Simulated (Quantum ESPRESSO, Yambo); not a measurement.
# SnTe (Fm-3m): Bethe-Salpeter spectra with Yambo, part 2 of 3

Wanted: excitons and ε₂ of SnTe (Fm-3m), with cost.

Quantum ESPRESSO 7.5 and Yambo 5.3.0; PBE and many-body steps on it, plane waves. Known limits of the many-body steps: not at the basis limit; model gap, bands may invert with spin-orbit coupling; screening runs away on this mesh; no spin-orbit coupling in some runs; coarse k mesh; bindings not settled in the k mesh.

So far. Step 4 (Screening and self-energy, 4×4×4 mesh, 165 bands …): The gap on the mesh goes from 0.09 eV to 0.16 eV, a correction of +0.06 eV. Step 5 (Empty states on the mesh, 4×4×4 mesh, 74 bands): On this mesh the gap is 0.264 eV.

The database entry behind the starting cell differs from later determinations by our own check (about 0.3 % short), so it need not match the best structure at ambient conditions.

## Step 7: Excitons

Light makes an electron and a hole together. The Bethe-Salpeter equation adds their screened attraction and their exchange, in a window of bands around the gap.

This step: Bethe-Salpeter equation on PBE with a scissors shift with spin-orbit coupling, plane waves, norm-conserving pseudopotentials.

Input file bse3.in:

```
optics
bss
bse
em1s
dipoles
rim_cut
RandQpts= 1000000
RandGvec= 1 RL
Chimod= "HARTREE"
BSKmod= "SEX"
BSEmod= "resonant"
BSSmod= "d"
BSENGexx= 20 Ry
BSENGBlk= 4 Ry
% BSEQptR
 1 | 1 |
%
% BSEBands
 43 | 52 |
%
% BEnRange
 0 | 3 | eV
%
% BDmRange
 0.1 | 0.1 | eV
%
BEnSteps= 61
% BLongDir
 1 | 0 | 0 |
%
% BndsRnXs
 31 | 74 |
%
NGsBlkXs= 4 Ry
% LongDrXs
 1 | 1 | 1 |
%
% KfnQP_E
 0.063 | 1.0 | 1.0 |
%
WRbsWF
FFTGvecs= 40 Ry
```

Started as:

```
OMP_NUM_THREADS=2 mpirun -n 2 yambo -F bse3.in -J bse3 -C bse3 > bse3.log
```

Output:

```text
 Yambo, version 5.3.0

 [02] CORE Variables Setup
 =========================

  [... cell, symmetries and grids as in the set-up ...]

  [02.05] Energies & Occupations
  ==============================

  [X] === General ===
  [X] Electronic Temperature                        :  0.000000  0.000000 [eV K]
  [X] Bosonic    Temperature                        :  0.000000  0.000000 [eV K]
  [X] Finite Temperature mode                       : no
  [X] El. density                                   :  0.73527E+24 [cm-3]
  [X] Fermi Level                                   :  11.36445 [eV]

  [X] === Gaps and Widths ===
  [X] Conduction Band Min                           :  0.263850 [eV]
  [X] Valence Band Max                              :  0.000000 [eV]
  [X] Filled Bands                                  :   46
  [X] Empty Bands                                   :   47   74
  [X] Direct Gap                                    :  0.263850 [eV]
  [X] Direct Gap localized at k                     :  3
  [X] Indirect Gap                                  :  0.263850 [eV]
  [X] Indirect Gap between kpts                     :  3  3
  [X] Last valence band width                       :  3.416808 [eV]
  [X] 1st conduction band width                     :  2.640393 [eV]

 [03] Transferred momenta grid and indexing
 ==========================================

 [BZ sampling] Q-grid is User defined and/or read from the database

 IBZ Q-points                                      :   8
 BZ  Q-points                                      :   64

 K/Q-points units:
 rlu = crystal or reduced units; cc = cartesian coordinates; iku = interal k-units

 Q [1]          [rlu]:  0.000000  0.000000  0.000000
 Q [2]          [rlu]:  0.78548E-18  0.78548E-18  0.25000
 Q [3]          [rlu]: -0.15710E-17 -0.15710E-17 -0.50000
 Q [4]          [rlu]:  0.24960E-17  0.25000      0.25000
 Q [5]          [rlu]:  0.87758E-16  0.25000      0.50000
 Q [6]          [rlu]: -0.15710E-17  0.25000     -0.25000
 Q [7]          [rlu]: -0.49919E-17 -0.50000     -0.50000
 Q [8]          [rlu]:  0.250000 -0.500000 -0.250000

  [03.01] X + BSE indexes
  =======================

   [03.01.01] Sigma indexes
   ========================

 [04] Coloumb potential Random Integration (RIM)
 ===============================================

  [04.01] RIM initialization
  ==========================

  * Diagonal components only detected *

  8 x (sBL volume)        :  0.073441 [a.u.]
  sBZ random points       :  1000000
  Points outside the sBZ  :   7987327
  RL volume               :  0.587530 [a.u.]
  Integrated volume       :  0.588462 [a.u.]

  [04.02] RIM integrals
  =====================

  Gamma point sphere radius             :  0.075962 [a.u.]
  Points outside the sphere             :   799513
  [Int_sBZ(q=0) 1/q^2]*(Vol_sBZ)^(-1/3) =:  7.764325
                                 should be <:  7.795600

  Summary of Coulomb integrals for non-metallic bands |Q|[au] RIM/Bare

  Q [1] 0.100000E-4 0.995988 * Q [2] 0.228467 1.065884
  Q [4] 0.263811 1.064776 * Q [6] 0.373085 1.027759
  Q [5] 0.437481 1.020378 * Q [3] 0.456934 1.018308
  Q [7] 0.527622 1.014848 * Q [8] 0.589900 1.011804

 [05] External/Internal QP corrections
 =====================================

 [QP_apply] Action to be applied: USER defined scissor

  [05.01]  QP corrections report
  ==============================

  [K+QP] === General ===
  [K+QP] Electronic Temperature                     :  0.000000  0.000000 [eV K]
  [K+QP] Bosonic    Temperature                     :  0.000000  0.000000 [eV K]
  [K+QP] Finite Temperature mode                    : no
  [K+QP] El. density                                :  0.73527E+24 [cm-3]
  [K+QP] Fermi Level                                :  0.000000 [eV]

  [K+QP] === Gaps and Widths ===
  [K+QP] Conduction Band Min                        :  0.326850 [eV]
  [K+QP] Valence Band Max                           :  0.000000 [eV]
  [K+QP] Filled Bands                               :   46
  [K+QP] Empty Bands                                :   47   74
  [K+QP] Direct Gap                                 :  0.326850 [eV]
  [K+QP] Direct Gap localized at k                  :  3
  [K+QP] Indirect Gap                               :  0.326850 [eV]
  [K+QP] Indirect Gap between kpts                  :  3  3
  [K+QP] Last valence band width                    :  3.416808 [eV]
  [K+QP] 1st conduction band width                  :  2.640393 [eV]

  [coarse-grid] Minimum Bare Gap        [ev]:  0.263850
  [coarse-grid] Minimum Gap Correction  [ev]:  0.063000

  Eqp @ K [1]
  -159.5197 -159.5197 -129.7487 -129.7487 -116.3352 -116.3352 -106.6265 -106.6265
  -106.6265 -106.6265  -90.8014  -90.8014  -83.2360  -83.2360  -83.2360  -83.2360
  -37.79250 -37.79250 -37.79250 -37.79250 -36.32919 -36.32919 -36.32919 -36.32919
  -36.32698 -36.32698 -22.39974 -22.39974 -22.39974 -22.39974 -21.36319 -21.36319
  -21.36319 -21.36319 -21.36019 -21.36019 -12.68220 -12.68220  -4.55306  -4.55306
  -2.601955 -2.601955 -1.760781 -1.760781 -1.760781 -1.760781  2.967243  2.967243
[...]
19.70341  19.70341
  Eqp @ K [2]
[...]
19.93565  19.93566
  Eqp @ K [3]
[...]
16.55400  16.55402
  Eqp @ K [4]
[...]
15.82344  15.82344
  Eqp @ K [5]
[...]
16.31468  16.31468
  [... 2 further k-points ...]
  Eqp @ K [8]
[...]
4.698153  4.698153  4.925419  4.925419  6.192289  6.192290  6.327428  6.327428
   10.69231  10.69231  11.30471  11.30471  11.80256  11.80256  11.96107  11.96107
   12.00177  12.00177  13.45849  13.45849  15.77565  15.77565  16.71781  16.71806
   16.72902  16.72917

 [06] Dipoles
 ============

  [06.01] Setup: observables and procedures
  =========================================

  [WARNING] [x,Vnl] slows the Dipoles computation. To neglect it rename the ns.kb_pp file

  [WARNING] [r,Vnl^pseudo] included in position and velocity dipoles.

  [WARNING] In case H contains other non local terms, these are neglected

 [07] Static Dielectric Matrix
 =============================

 [WR./bse3//ndb.em1s]------------------------------------------------------------
  Brillouin Zone Q/K grids (IBZ/BZ)                :    8   64    8   64
  RL vectors                                       :  1837 [WF]
  Coulomb cutoff potential                         : none
  Electronic Temperature                           :  0.000000 [K]
  Bosonic    Temperature                           :  0.000000 [K]
  Static diel. fun.  energies                      : Perdew, Burke & Ernzerhof(X)+Perdew, Burke & Ernzerhof(C)
  wavefunctions                                    : Perdew, Burke & Ernzerhof(X)+Perdew, Burke & Ernzerhof(C)
  Global Gauge                                     : length
  X matrix size                                    :   65
  X band range                                     :   31   74
  X e/h energy range                               : -1.000000 -1.000000 [eV]
  X Time ordering                                  : T
  X Hxc Kernel                                     : HARTREE
  X Drude frequency                                :  0.000000  0.000000
  X poles                                          :  100.0000 [o/o]
  RL vectors in the sum                            :  1837
  [r,Vnl] included                                 : yes
  Field direction                                  :  0.577350E-5  0.577350E-5  0.577350E-5
  BZ energy Double Grid                            : no
  BZ energy DbGd points                            : 0
  BZ Q point size factor                           : -1.000000
  X Optical Averaged directions                    : none

 [08] Bethe Salpeter Equation driver
 ===================================

  [08.01] Bethe Salpeter Equation @q1
  ===================================

   [08.01.01] Transition pre-analysis @q1
   ======================================

   [08.01.02] Transition Groups build-up @q1
   =========================================

   [BSK] Transition groups (total):  16
   [BSK] Size (resonant):  1536
   [BSK]         (total):  1536
   [BSK] N. of matrices :  1

   [08.01.03] Loading Dipoles @q1
   ==============================

   [08.01.04] Independent Particles properties @q1
   ===============================================

   ==========================================================

   [BSE] Exchange components :   645
   [BSE] Correlation components :   65  283

    [08.01.05.01] Screened interaction header I/O
    =============================================

    [08.01.05.02] Main kernel loop
    ==============================

    [08.01.05.03] Wave-Function Phases
    ==================================

    [BSE] WF phases found       :  19.42708 [o/o]

   [08.01.06] BSE solver(s) @q1
   ============================

   [08.01.07] Diago Solver @q1
   ===========================

 [11] Game Over & Game summary
```

This step gave:

```yaml
transitions_in_the_window: 1536
direct_gap_of_the_transition_levels: 0.3268 eV
lowest_state: 0.3022 eV
first_strong_exciton_over_a_fiftieth_of_the_strongest_listed: 0.3128 eV
binding_of_the_lowest_state_below_the_direct_gap: 0.02465 eV
coulomb_term_of_one_mesh_cell: 0.008973 eV
```

The lowest state lies at 0.302 eV, 0.025 eV under the direct gap.

Lines within 3 meV are set at the lowest of them, and the highest group, which the list may cut short, is left out; lines within 3 meV are set at the lowest of them, and the highest group, which the list may cut short, is left out. Exciton lines, with heights relative to the strongest:

```csv
position (eV),lines merged,"strength, relative"
0.302,1,0.0
0.313,3,100
0.324,8,0.0
0.338,1,0.0
0.345,3,3.5
```

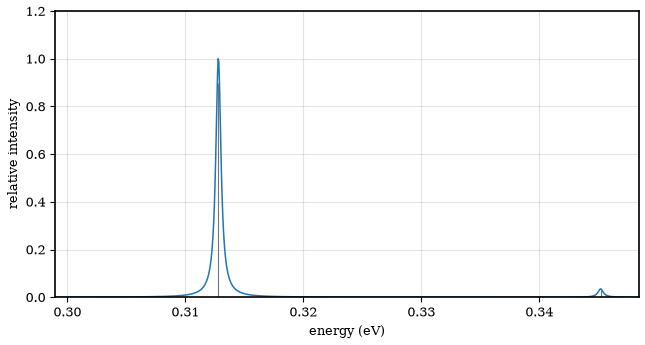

The exciton spectrum, broadened with Lorentzians of width 5.4e-4 eV; bars mark the lines.

The ε₂ has structure finer than the step of the table below, so its rows give means over 0.25 eV, whole bins alone (the curve runs from 0 to 3 eV). Peaks (eV: height): BSE 0.300: 545, 1.750: 115; no electron-hole interaction 0.350: 528, 1.750: 104.

Field along x; broadening 0.1 eV; transition window only. Limits: finite bands, cutoff and mesh; screening runs away on this mesh. The ε₂ by photon energy; means over each step:

```csv
photon energy (eV),BSE,no electron-hole interaction
0.25,355,338
0.50,166,184
0.75,32.0,33.8
1.00,14.6,14.9
1.25,12.2,11.9
1.50,27.7,24.2
1.75,92.1,86.3
2.00,41.5,48.2
2.25,15.0,17.2
2.50,7.29,7.88
2.75,7.70,8.71
```

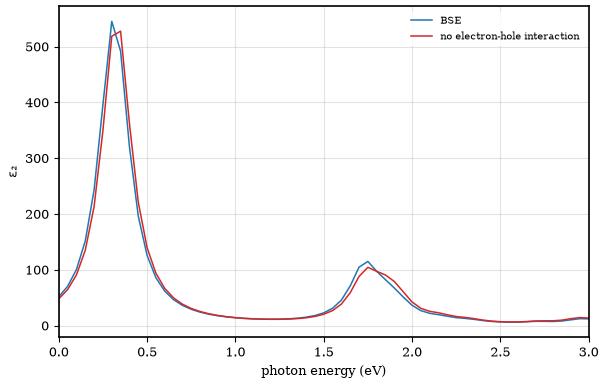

ε₂, plotted against photon energy.

## Step 8: Empty states on the mesh, 6×6×6 mesh, 74 bands

This step: Quantum ESPRESSO 7.5; DFT, PBE with spin-orbit coupling, plane waves, norm-conserving pseudopotentials.

Input file pw.in:

```
&control
  calculation = 'nscf'
  prefix = 'x'
  outdir = 'o'
  pseudo_dir = 'pseudo'
/
&system
  ibrav = 0
  nat = 2
  ntyp = 2
  ecutwfc = 88.0
  nbnd = 74
  force_symmorphic = .true.
  noncolin = .true.
  lspinorb = .true.
/
&electrons
  conv_thr = 1e-9
  electron_maxstep = 80
  diago_full_acc = .true.
  diago_thr_init = 5e-6
/
ATOMIC_SPECIES
  Sn 118.71 Sn.upf
  Te 127.6 Te.upf
CELL_PARAMETERS angstrom
  -0.0000000000 3.1508500000 3.1508500000
  3.1508500000 -0.0000000000 3.1508500000
  3.1508500000 3.1508500000 -0.0000000000
ATOMIC_POSITIONS crystal
  Sn 0.0000000000 0.0000000000 0.0000000000
  Te 0.5000000000 0.5000000000 0.5000000000
K_POINTS automatic
  6 6 6 0 0 0
```

Started as:

```
OMP_NUM_THREADS=1 mpirun -n 4 pw.x -nk 4 -in pw.in > pw.out
```

Output:

```text
[banner, memory and clock lines left out]
Program PWSCF v.7.5 starts

     Atomic positions and unit cell read from directory:
     o/x.save/

     Message from routine setup:
     using ibrav=0 with symmetry is DISCOURAGED, use correct ibrav instead

     G-vector sticks info

     bravais-lattice index     =            0
     lattice parameter (alat)  =       8.4206  a.u.
     unit-cell volume          =     422.1918 (a.u.)^3
     number of atoms/cell      =            2
     number of atomic types    =            2
     number of electrons       =        46.00
[...]
-148.1553-148.1553-118.3842-118.3842-104.9707-104.9707 -95.2621 -95.2621
[...]
30.8669  30.8669

          k = 0.2357 0.2357-0.2357 (  5888 PWs)   bands (ev):

  -148.1552-148.1552-118.3842-118.3842-104.9707-104.9707 -95.2621 -95.2621
[...]
18.3868  18.3868  22.1383  22.1383  22.9228  22.9228  23.0536  23.0536
    23.7887  23.7887  23.9967  23.9967  24.0410  24.0410  26.0836  26.0836
    30.6520  30.6520

          k =-0.3536-0.3536 0.3536 (  5900 PWs)   bands (ev):

     [... further k-points ...]

     highest occupied, lowest unoccupied level (ev):    11.3645   11.6283

     XML data file, pseudopotentials, collected wavefunctions
```

It took 25 s on 4 MPI ranks; peak memory 0.57 GiB.

This step gave:

```yaml
gap: 0.2638 eV
k_of_the_valence_top: 0, 0, -0.5
k_of_the_conduction_bottom: 0, 0, -0.5
least_direct_gap: 0.2638 eV
k_points_computed: 16
lowest_point_of_the_top_converged_band_above_the_valence_top: 14.53 eV
```

On this mesh the gap is 0.264 eV.

## Step 9: Conversion and set-up

This step: Yambo 5.3.0; conversion and set-up on PBE with spin-orbit coupling, plane waves, norm-conserving pseudopotentials.

Started as:

```
(cd o/x.save; p2y > p2y.log; mv SAVE ../..); yambo > setup.log
```

Output:

```text
 Yambo, version 5.3.0

 [02] CORE Variables Setup
 =========================

  [02.01] Unit cells
  ==================

  Cell kind             :  FCC
  Atoms in the cell     :  Sn  Te
  number of Sn atoms    :  1
  number of Te atoms    :  1

  List of atomic masses
  Mass of Sn    :  118.7100
  Mass of Te    :  127.6000

  List of atomic coordinates    : [cc]
  Sn1       :  0.000000  0.000000  0.000000  order 1
  Te1       :  5.954244  5.954244  5.954244  order 2

  Alat factors          :  5.954244  5.954244  5.954244 [a.u.]
  Direct lattice volume :  422.1918 [a.u.]
[...]
Q [ 1]         [rlu]:  0.000000  0.000000  0.000000
 Q [ 2]         [rlu]: -0.50710E-17 -0.50710E-17  0.16667
 Q [ 3]         [rlu]: -0.10142E-16 -0.10142E-16  0.33333
[...]
Q [ 8]         [rlu]: -0.15710E-17  0.16667     -0.33333
 Q [ 9]         [rlu]:  0.10142E-16  0.16667     -0.16667
 Q [10]         [rlu]: -0.22975E-16  0.33333      0.33333
     [... 4 further rows ...]
 Q [15]         [rlu]:  0.166667  0.333333 -0.333333
 Q [16]         [rlu]:  0.166667 -0.500000 -0.333333

  [03.01] X indexes
  =================

   [03.01.01] Sigma indexes
   ========================

 [06] Game Over & Game summary
```

## Step 10: k mesh (6×6×6)

This step: Bethe-Salpeter equation on PBE with a scissors shift with spin-orbit coupling, plane waves, norm-conserving pseudopotentials.

bse5.in, as its differences from bse3.in of step 7:

```diff
@@ -18,3 +18,3 @@
 % BSEBands
- 43 | 52 |
+ 43 | 50 |
 %
```

Started as:

```
OMP_NUM_THREADS=2 mpirun -n 2 yambo -F bse5.in -J bse5 -C bse5 > bse5.log
```

Output:

```text
 Yambo, version 5.3.0

 [02] CORE Variables Setup
 =========================

  [... cell, symmetries and grids as in the set-up ...]

  [02.05] Energies & Occupations
  ==============================

  [X] === General ===
  [X] Electronic Temperature                        :  0.000000  0.000000 [eV K]
  [X] Bosonic    Temperature                        :  0.000000  0.000000 [eV K]
  [X] Finite Temperature mode                       : no
  [X] El. density                                   :  0.73527E+24 [cm-3]
  [X] Fermi Level                                   :  11.36445 [eV]

  [X] === Gaps and Widths ===
  [X] Conduction Band Min                           :  0.263850 [eV]
  [X] Valence Band Max                              :  0.000000 [eV]
  [X] Filled Bands                                  :   46
  [X] Empty Bands                                   :   47   74
  [X] Direct Gap                                    :  0.263850 [eV]
  [X] Direct Gap localized at k                     :   4
  [X] Indirect Gap                                  :  0.263850 [eV]
  [X] Indirect Gap between kpts                     :   4   4
  [X] Last valence band width                       :  3.416808 [eV]
  [X] 1st conduction band width                     :  2.738622 [eV]

 [03] Transferred momenta grid and indexing
 ==========================================

 [BZ sampling] Q-grid is User defined and/or read from the database

 IBZ Q-points                                      :  16
 BZ  Q-points                                      :  216

 K/Q-points units:
 rlu = crystal or reduced units; cc = cartesian coordinates; iku = interal k-units

 Q [ 1]         [rlu]:  0.000000  0.000000  0.000000
 Q [ 2]         [rlu]: -0.50710E-17 -0.50710E-17  0.16667
[...]
X matrix size                                    :   65
  X band range                                     :   31   74
  X e/h energy range                               : -1.000000 -1.000000 [eV]
  X Time ordering                                  : T
  X Hxc Kernel                                     : HARTREE
  X Drude frequency                                :  0.000000  0.000000
  X poles                                          :  100.0000 [o/o]
  RL vectors in the sum                            :  1837
  [r,Vnl] included                                 : yes
  Field direction                                  :  0.577350E-5  0.577350E-5  0.577350E-5
  BZ energy Double Grid                            : no
  BZ energy DbGd points                            : 0
  BZ Q point size factor                           : -1.000000
  X Optical Averaged directions                    : none

 [08] Bethe Salpeter Equation driver
 ===================================

  [08.01] Bethe Salpeter Equation @q1
  ===================================

   [08.01.01] Transition pre-analysis @q1
   ======================================

   [08.01.02] Transition Groups build-up @q1
   =========================================

   [BSK] Transition groups (total):   32
   [BSK] Size (resonant):   3456
   [BSK]         (total):   3456
   [BSK] N. of matrices :  1

   [08.01.03] Loading Dipoles @q1
   ==============================

   [08.01.04] Independent Particles properties @q1
   ===============================================

   ==========================================================

   [BSE] Exchange components :   645
   [BSE] Correlation components :    65   385

    [08.01.05.01] Screened interaction header I/O
    =============================================

    [08.01.05.02] Main kernel loop
    ==============================

    [08.01.05.03] Wave-Function Phases
    ==================================

    [BSE] WF phases found       :  30.59896 [o/o]

   [08.01.06] BSE solver(s) @q1
   ============================

   [08.01.07] Diago Solver @q1
   ===========================

 [11] Game Over & Game summary
```

This step gave:

| Quantity | Value |
| --- | --- |
| transitions in the window | 3456 |
| direct gap of the transition levels | 0.3268 eV |
| lowest state | 0.3116 eV |
| first strong exciton (over a fiftieth of the strongest listed) | 0.3148 eV |
| binding of the lowest state below the direct gap | 0.01529 eV |
| Coulomb term of one mesh cell | 0.01408 eV |

The binding is 1.1 times the screened Coulomb term of one mesh cell (0.01 eV), so it is not shown settled.

The lowest state lies at 0.312 eV, 0.015 eV under the direct gap.

Field along x; broadening 0.1 eV; transition window only. Limits: finite bands, cutoff and mesh; screening runs away on this mesh; exciton not shown settled in the k mesh. ε₂ against photon energy; read off at these points:

```csv
photon energy (eV),BSE,no electron-hole interaction
0.00,16.8,15.5
0.20,73.9,65.0
0.30,166,156
0.35,152,159
0.55,30.5,31.8
0.70,19.1,18.3
0.90,36.3,29.6
1.00,67.2,58.1
1.05,61.3,58.8
1.25,43.4,36.6
1.40,81.8,62.0
1.55,152,118
1.60,150,155
1.75,58.7,83.2
1.95,25.0,31.7
2.10,12.7,15.4
2.30,15.6,16.8
2.45,10.5,13.1
2.65,13.4,14.0
2.80,12.6,14.4
3.00,14.6,15.8
```

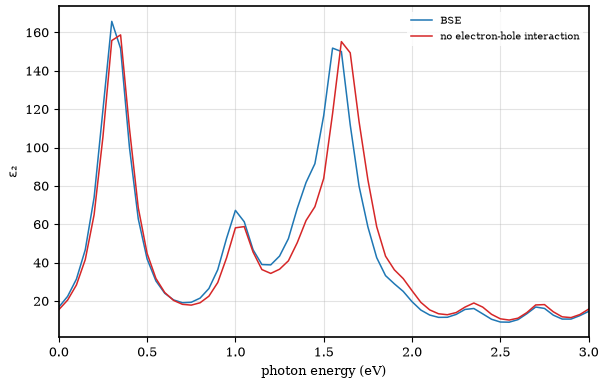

ε₂ against photon energy.

The window of bands is narrower than in the first exciton run, so this row is not like for like with it.

The program warns that the window of bands cuts a degenerate level, which breaks the symmetry of states and spectrum.

(Part 2 of 3 ends here.)

[Paths, hosts, dates, memory and timing lines, banners, echoed tables and standing remarks are left out of the program output.]

[Logs are printed without paths, hosts, clocks, repeated set-up lines and the standing remarks that a program may print on its own settings, such as how far it seeks lower states.]

[Runs of the session that timed out or met a known fault of the program may be left out.]

[Hosts, paths, dates, database ids (printed as entryN), source tags and the programs' standing remarks are cut or masked in the printed files.]
